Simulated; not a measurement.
Start from this file.

```
CELL_PARAMETERS angstrom
4.15328 0.00000 0.00000
0.00000 4.15328 0.00000
0.00000 0.00000 5.92230
ATOMIC_POSITIONS crystal
In 0.50000 0.50000 0.50000
Ga 0.00000 0.00000 0.00000
As 0.00000 0.50000 0.76989
As 0.50000 0.00000 0.23011
```

What does this file describe?

This is InGaAs₂. The atoms follow space group P-4m2 (No. 115); the Bravais lattice is primitive tetragonal. The cell comprises 1 formula unit: 1 In, 1 Ga, 2 As. The polyhedra are GaAs4 tetrahedra and InAs4 tetrahedra; they share corners. Each In atom has four As in a tetrahedral arrangement at 2.62 Å around it. About every Ga there are four As in a tetrahedral arrangement at 2.48 Å. Each As atom has two In and two Ga in a tetrahedral arrangement (2.62 Å to In, 2.48 Å to Ga) around it. The bonds build a three-dimensional framework.

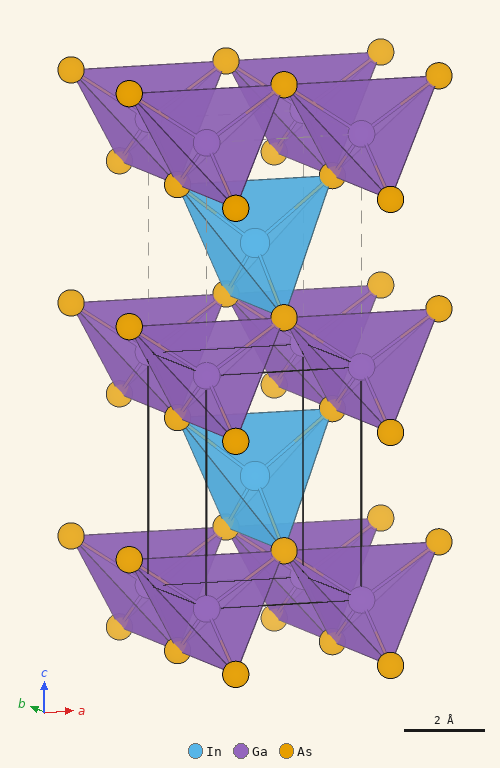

A polyhedral rendering, viewed slightly off an axis. One conventional unit cell is drawn solid; the view covers 1×1×2 cells. A few atoms beyond the faces are included.

The structure comes from a structure listed in the Materials Project, with elements exchanged, so it need not be a known form of the compound. Earlier steps of the study may have refined or changed the cell and positions. It went into a calculation with the program.

The run behind this (8 atoms in its input, 3 SCF iterations) needed 4.6 min (wall time) on one thread of Arm Neoverse V2, with a peak memory of 0.98 GiB. Command: `dft run input.yaml --threads 1 --pin off --max-ram 2560MiB --backend cpu --events-out ev --progress --plain --runs-dir out`. The host was shared, and the program was a development build.
